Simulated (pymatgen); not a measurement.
# X-ray and neutron powder patterns of K₂CuPbN₆O₁₂

K₂CuPbN₆O₁₂, cubic, space group F23 (No. 196), a = 10.526 Å (computed by DFT). Both patterns were computed from this one structure by kinematic theory, for Cu Kα radiation (1.5418 Å) and neutrons of 1.622 Å (nuclear scattering alone). The axis Q = 4π sin θ/λ doesn’t depend on the wavelength, so lines of the same planes stand at the same place.

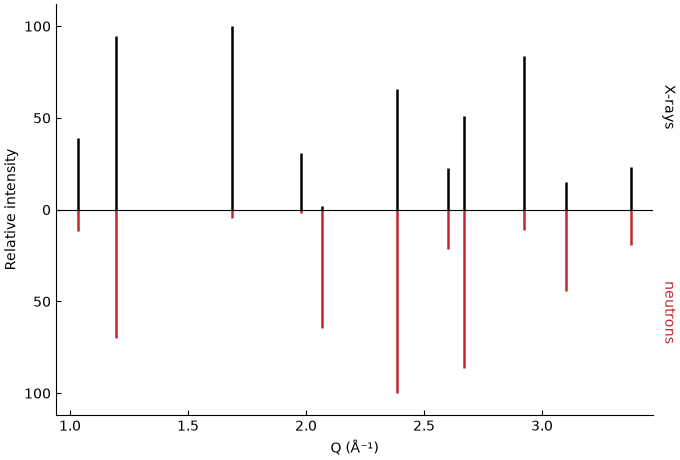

In the range that both cover, (220) (d = 3.721 Å) is the strongest line with X-rays and (400) (d = 2.631 Å) with neutrons. (222) goes from 2 % with X-rays to 65 % with neutrons. (220) goes from 100 % with X-rays to 4 % with neutrons. X-rays scatter from electrons, so Pb with 82 of them outweighs N with 7, and the atoms' scattering falls off towards high Q. Neutrons scatter from nuclei, without such a fall-off, and with scattering lengths that have nothing to do with the number of electrons: 9.4 fm for Pb, 7.7 fm for Cu, 3.7 fm for K, 5.8 fm for O and 9.4 fm for N. The X-ray pattern was computed with B factors of 0.4 to 1.1 Å², the neutron pattern with B factors of 0.3 to 0.5 Å². Both patterns are scaled to their strongest line in the range shown; lines under about 1 % are missing. The structure is taken as given: this run doesn't tell whether it is the form that the compound takes at room conditions.

Wall times of the underlying runs (pymatgen, K2CuPbN6O12), all on 1 thread of Arm Neoverse V2, shared host:

| run | wall time |
| --- | --- |
| X-ray powder pattern | 1.3 s |
| neutron powder pattern | 1.3 s |
